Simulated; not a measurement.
# CHClSi (singlet): correlated methods under varied settings at a displaced geometry (v1)

Aim: run CHClSi (singlet) at one geometry under a spread of methods and options, and see what each costs and gives.

Program: an electronic-structure code, Gaussian basis. Level of theory: the settings change from run to run. These are calculated values, not measurements.

11 further runs of the same task are left out: 3 that didn't finish, 8 set aside as unsound or not needed. Runs told in other sessions of the task aren't counted.

## Step 1: What is computed

The geometry is a PBE0/def2-TZVP stationary point (not a proven minimum) with its atoms shifted at random (size 0.040 Å).

4 atoms, charge 0, spin multiplicity 1.

Atoms are counted from 1 here; the program's logs count them from 0.

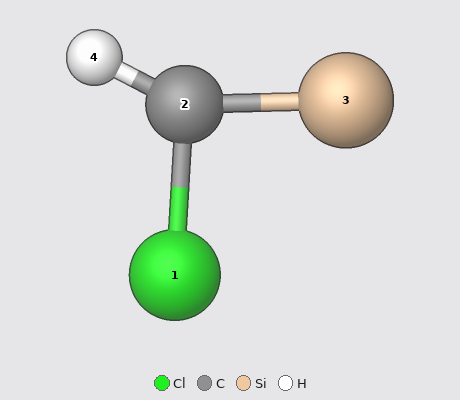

The structure; chlorine green, carbon grey, silicon light orange, hydrogen white; atoms are numbered from 1 in the order of the file.

## Step 2: BCCD(T) on RHF/cc-pVDZ

Input file in.yaml:

```yaml
crystal:
  periodic: [false, false, false]
  atoms:
    - {symbol: Cl, position_ang: [-0.016427, -0.209292, 1.175393]}
    - {symbol: C, position_ang: [-0.017260, 0.966265, -0.194139]}
    - {symbol: Si, position_ang: [0.030704, -0.220556, -1.404738]}
    - {symbol: H, position_ang: [-0.072073, 1.993097, 0.112421]}
basis:
  gaussian: {orbitals: cc-pVDZ}
magnetization: {spin_polarized: false}
correlation: {method: bccd_t, electrons: valence}
scf: {lower_state_search: off}
output: {forces: true}
```

The run is started by

```console
$ dft run in.yaml --threads 1 --pin off --events-out ev --progress --plain --max-ram 2393MiB
```

Log:

```text
Functional definition: HF
  name "HF"
  cite "Fock, Z. Phys. 61, 126 (1930) doi:10.1007/BF01340294"
  parent pbe
  exchange = exact_x
  correlation = 0
these checks for a lower state are left out or cut short: starts, cluster_reference, orbital_swaps, neighbouring_geometries, increment
557 factors; integrals over basis functions are off by at most 1.1e-3 eV
mean field evaluation 1: about -21408.2259 eV, gradient 1.8e1 eV
mean field evaluation 2: about -21408.2916 eV, gradient 1.8e1 eV
mean field evaluation 4: about -21409.4827 eV, gradient 2.6e0 eV
mean field evaluation 8: about -21409.5175 eV, gradient 2.0e-1 eV
mean field -21409.51811473 eV, -786.7852788239 hartree, gradient 1.1e-6 eV, S^2 0.000000; 0 other end points of the search recorded, 0 dependent functions left out; unrestricted orbitals would lower it
11 core orbitals not correlated: weight in the atoms' cores, before any rotation towards them, 1.000 or more for the frozen orbitals, at most 0.000 for the correlated occupied ones
reference -21409.51811473 eV, -786.7852788239 hartree; 8, 8 occupied and 36, 36 virtual orbitals, 557 factors
second order -9.47410960 eV of doubles, -0.00000000 eV of singles
cycle   1  -9.95654878 eV  change   -4.8e-1 eV  update   9.3e-2
cycle   2  -10.26687076 eV  change   -3.1e-1 eV  update   3.3e-2
cycle   3  -10.34352354 eV  change   -7.7e-2 eV  update   1.8e-2
cycle   4  -10.33767251 eV  change    5.9e-3 eV  update   5.4e-3
cycle   5  -10.33749461 eV  change    1.8e-4 eV  update   2.4e-3
cycle   6  -10.33774135 eV  change   -2.5e-4 eV  update   7.8e-4
cycle   7  -10.33757495 eV  change    1.7e-4 eV  update   3.1e-4
cycle   8  -10.33748299 eV  change    9.2e-5 eV  update   1.1e-4
cycle   9  -10.33752618 eV  change   -4.3e-5 eV  update   4.9e-5
cycle  10  -10.33750543 eV  change    2.1e-5 eV  update   1.9e-5
cycle  11  -10.33751109 eV  change   -5.7e-6 eV  update   9.5e-6
cycle  12  -10.33751483 eV  change   -3.7e-6 eV  update   4.2e-6
cycle  13  -10.33751808 eV  change   -3.2e-6 eV  update   2.4e-6
perturbative correction -0.42028534 eV, -0.0154452014 hartree
the calculation of the forces begins
mean field evaluation 16: about -21409.5181 eV, gradient 1.1e-6 eV
Total energy: -21420.27591815 eV, -787.1806208076 hartree
Atom 0 at    -0.016427    -0.209292     1.175393 Å, force     0.003149    -0.322372     0.708955 eV/Å
Atom 1 at    -0.017260     0.966265    -0.194139 Å, force    -0.063886     0.723197     0.620975 eV/Å
Atom 2 at     0.030704    -0.220556    -1.404738 Å, force     0.071276    -1.175486    -1.544078 eV/Å
Atom 3 at    -0.072073     1.993097     0.112421 Å, force    -0.010539     0.774661     0.214148 eV/Å
Dipole moment:    -0.008010     0.151916    -0.147850 e Å
Checks for a lower state left out: starts, cluster_reference, orbital_swaps, neighbouring_geometries, increment
```

Run time: 5.5 s. Hardware: 1 thread of Arm Neoverse N1, shared host.

From the report: correlation -10.7578 eV; largest double amplitude 0.12.

## Step 3: CCSD(T) on UHF/6-31G*

in.yaml, as its differences from that of step 2:

```diff
@@ -8,6 +8,4 @@
 basis:
-  gaussian: {orbitals: cc-pVDZ}
-magnetization: {spin_polarized: false}
-correlation: {method: bccd_t, electrons: valence}
-scf: {lower_state_search: off}
-output: {forces: true}
+  gaussian: {orbitals: "6-31G*", point_charges: [{charge: 1.00, position_ang: [3.883, -0.488, 0.411]}]}
+magnetization: {spin_polarized: true, initial_magnetization: 0}
+correlation: {method: ccsd_t, electrons: outside_noble_gas, diis_vectors: 4}
```

Same command.

Log:

```text
Functional definition: HF
  name "HF"
  cite "Fock, Z. Phys. 61, 126 (1930) doi:10.1007/BF01340294"
  parent pbe
  exchange = exact_x
  correlation = 0
508 factors; integrals over basis functions are off by at most 1.1e-3 eV
mean field evaluation 1: about -21407.4883 eV, gradient 1.2e1 eV
mean field evaluation 2: about -21407.5395 eV, gradient 1.2e1 eV
mean field evaluation 4: about -21408.5471 eV, gradient 1.9e0 eV
mean field evaluation 8: about -21408.5796 eV, gradient 1.5e-1 eV
mean field evaluation 16: about -21408.6354 eV, gradient 6.5e-1 eV
mean field evaluation 32: about -21408.5764 eV, gradient 5.0e-1 eV
mean field evaluation 64: about -21399.9596 eV, gradient 1.3e1 eV
mean field evaluation 96: about -21407.0449 eV, gradient 4.0e-2 eV
mean field evaluation 128: about -21407.0457 eV, gradient 3.6e-3 eV
mean field evaluation 160: about -21404.6041 eV, gradient 3.7e-1 eV
mean field evaluation 192: about -21400.0246 eV, gradient 1.3e1 eV
mean field evaluation 224: about -21407.0457 eV, gradient 4.5e-3 eV
mean field evaluation 256: about -21407.0455 eV, gradient 1.7e-2 eV
mean field -21408.66758411 eV, -786.7540224001 hartree, gradient 5.6e-6 eV, S^2 0.353307; 7 other end points of the search recorded, 0 dependent functions left out
determinant -21408.66758411 eV, -786.7540224001 hartree, with singles and doubles -21418.47847938 eV, -787.1145661509 hartree
determinant -21407.04569405 eV, -786.6944190398 hartree, with singles and doubles -21416.16689965 eV, -787.0296171628 hartree
determinant -21408.58028306 eV, -786.7508141454 hartree, with singles and doubles -21418.51018222 eV, -787.1157312090 hartree
determinant -21408.66758411 eV, -786.7540224001 hartree, with singles and doubles -21418.48986504 eV, -787.1149845665 hartree
determinant -21408.58028306 eV, -786.7508141454 hartree, with singles and doubles -21418.50999835 eV, -787.1157244520 hartree
11 core orbitals not correlated: weight in the atoms' cores, before any rotation towards them, 1.000 or more for the frozen orbitals, at most 0.000 for the correlated occupied ones
reference -21408.58028306 eV, -786.7508141455 hartree; 8, 8 occupied and 36, 36 virtual orbitals, 508 factors
second order -9.04996999 eV of doubles, -0.00000000 eV of singles
cycle   1  -9.92971476 eV  change    5.3e-7 eV  update   2.5e-6
perturbative correction -0.39774519 eV, -0.0146168661 hartree
Total energy: -21418.90774301 eV, -787.1303412985 hartree
```

It took 13 s on 1 thread of Arm Neoverse N1, shared host.

From the report: ⟨S²⟩ of the determinant 0.000 (pure singlet: 0.00); correlation -10.3275 eV; T1 0.016; largest double amplitude 0.13.

## Step 4: BCCD on UHF/cc-pVDZ

in.yaml, as its differences from that of step 3:

```diff
@@ -8,4 +8,6 @@
 basis:
-  gaussian: {orbitals: "6-31G*", point_charges: [{charge: 1.00, position_ang: [3.883, -0.488, 0.411]}]}
+  gaussian: {orbitals: cc-pVDZ}
 magnetization: {spin_polarized: true, initial_magnetization: 0}
-correlation: {method: ccsd_t, electrons: outside_noble_gas, diis_vectors: 4}
+correlation: {method: bccd, electrons: valence}
+accuracy: high
+scf: {lower_state_search: off}
```

Launched as before.

Log:

```text
Functional definition: HF
  name "HF"
  cite "Fock, Z. Phys. 61, 126 (1930) doi:10.1007/BF01340294"
  parent pbe
  exchange = exact_x
  correlation = 0
these checks for a lower state are left out or cut short: stability, starts, cluster_reference, orbital_swaps, neighbouring_geometries, increment
1212 factors; integrals over basis functions are off by at most 3.3e-9 eV
mean field evaluation 1: about -21408.2291 eV, gradient 1.3e1 eV
mean field evaluation 2: about -21408.2917 eV, gradient 1.3e1 eV
mean field evaluation 4: about -21409.4831 eV, gradient 1.8e0 eV
mean field evaluation 8: about -21409.5176 eV, gradient 1.4e-1 eV
mean field evaluation 16: about -21409.5182 eV, gradient 1.7e-8 eV
mean field -21409.51821897 eV, -786.7852826543 hartree, gradient 1.7e-8 eV, S^2 0.000000; 0 other end points of the search recorded, 0 dependent functions left out
11 core orbitals not correlated: weight in the atoms' cores, before any rotation towards them, 1.000 or more for the frozen orbitals, at most 0.000 for the correlated occupied ones
reference -21409.51821897 eV, -786.7852826543 hartree; 8, 8 occupied and 36, 36 virtual orbitals, 1212 factors
second order -9.47416431 eV of doubles, -0.00000000 eV of singles
cycle   1  -9.95657727 eV  change   -4.8e-1 eV  update   9.3e-2
cycle   2  -10.26441980 eV  change   -3.1e-1 eV  update   3.3e-2
cycle   3  -10.34144337 eV  change   -7.7e-2 eV  update   1.8e-2
cycle   4  -10.33857625 eV  change    2.9e-3 eV  update   5.5e-3
cycle   5  -10.33771060 eV  change    8.7e-4 eV  update   2.4e-3
cycle   6  -10.33769344 eV  change    1.7e-5 eV  update   8.1e-4
cycle   7  -10.33756903 eV  change    1.2e-4 eV  update   3.2e-4
cycle   8  -10.33751447 eV  change    5.5e-5 eV  update   1.1e-4
cycle   9  -10.33755742 eV  change   -4.3e-5 eV  update   5.0e-5
cycle  10  -10.33753629 eV  change    2.1e-5 eV  update   2.0e-5
cycle  11  -10.33754370 eV  change   -7.4e-6 eV  update   9.8e-6
cycle  12  -10.33754630 eV  change   -2.6e-6 eV  update   4.3e-6
cycle  13  -10.33754963 eV  change   -3.3e-6 eV  update   2.4e-6
cycle  14  -10.33755069 eV  change   -1.1e-6 eV  update   1.3e-6
cycle  15  -10.33755048 eV  change    2.1e-7 eV  update   7.6e-7
cycle  16  -10.33755034 eV  change    1.4e-7 eV  update   3.9e-7
cycle  17  -10.33755023 eV  change    1.1e-7 eV  update   1.6e-7
cycle  18  -10.33755018 eV  change    5.2e-8 eV  update   7.7e-8
cycle  19  -10.33755011 eV  change    6.5e-8 eV  update   4.3e-8
cycle  20  -10.33755011 eV  change    6.2e-9 eV  update   2.9e-8
cycle  21  -10.33754996 eV  change    1.5e-7 eV  update   1.6e-7
cycle  22  -10.33754990 eV  change    6.2e-8 eV  update   6.4e-8
cycle  23  -10.33754989 eV  change    8.1e-9 eV  update   2.2e-8
cycle  24  -10.33754989 eV  change    3.7e-9 eV  update   8.2e-9
cycle  25  -10.33754989 eV  change   9.6e-10 eV  update   3.5e-9
cycle  26  -10.33754989 eV  change   8.1e-10 eV  update   1.4e-9
Total energy: -21419.85576885 eV, -787.1651806056 hartree
Checks for a lower state left out: stability, starts, cluster_reference, orbital_swaps, neighbouring_geometries, increment
```

Run time: 12 s. Hardware: 1 thread of Arm Neoverse N1, shared host; peak memory 0.31 GiB.

From the report: ⟨S²⟩ of the determinant 0.000 (pure singlet: 0.00); correlation -10.3375 eV; largest double amplitude 0.12.

## Step 5: All runs side by side

| level | correlated | functions | energy (eV) | time |
| --- | --- | --- | --- | --- |
| BCCD(T) on RHF/cc-pVDZ | valence | 55 | -21420.2759 | 5.5 s |
| CCSD(T) on UHF/6-31G* (beside a point charge) | outside noble gas | 55 | -21418.9077 | 13 s |
| BCCD on UHF/cc-pVDZ | valence | 55 | -21419.8558 | 12 s |

## Step 6: Results

| quantity | value |
| --- | --- |
| runs | 3 |
| quickest | BCCD(T) on RHF/cc-pVDZ, 5.5 s |
| slowest | CCSD(T) on UHF/6-31G* (beside a point charge), 13 s |

Total energies in different bases, with other cores or another treatment of relativity can't be set against each other. CCSD(T) on UHF/6-31G* (beside a point charge) took 2 times as long as BCCD(T) on RHF/cc-pVDZ; the jobs differ in more than the method.
